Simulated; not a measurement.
# GaSe bilayer: projected density of states

GaSe bilayer; a = 3.742 Å in the plane. Calculated with the PBE functional (a plane-wave cutoff of 420 eV and 12 × 12 × 1 k-points). The curves are smoothed (Gaussian, σ = 0.13 eV). Zero is the top of the valence band.

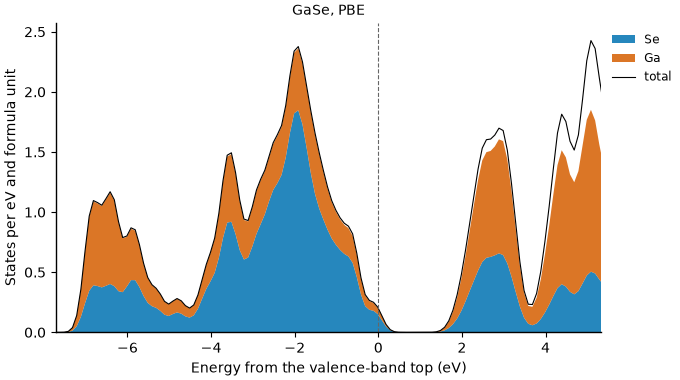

The uppermost 1 eV of the filled states is mostly Se 4p (70 %) with Ga 4p (21 %). The gap is 1.7 eV wide. The upper valence band spans 7.1 eV and holds 7 electrons per formula unit. The highest peak of filled states in the plot, at about −1.9 eV, is mostly Se 4p (76 %) with Ga 4p (19 %).

PBE as a rule gives too small a gap.

Measured cost: 18 s on 4 threads of Arm Neoverse V2, shared host (SCF, states at listed k-points and DOS, PBE, GaSe, 8 atoms, k-mesh 12×12×1, cutoff 420 eV).
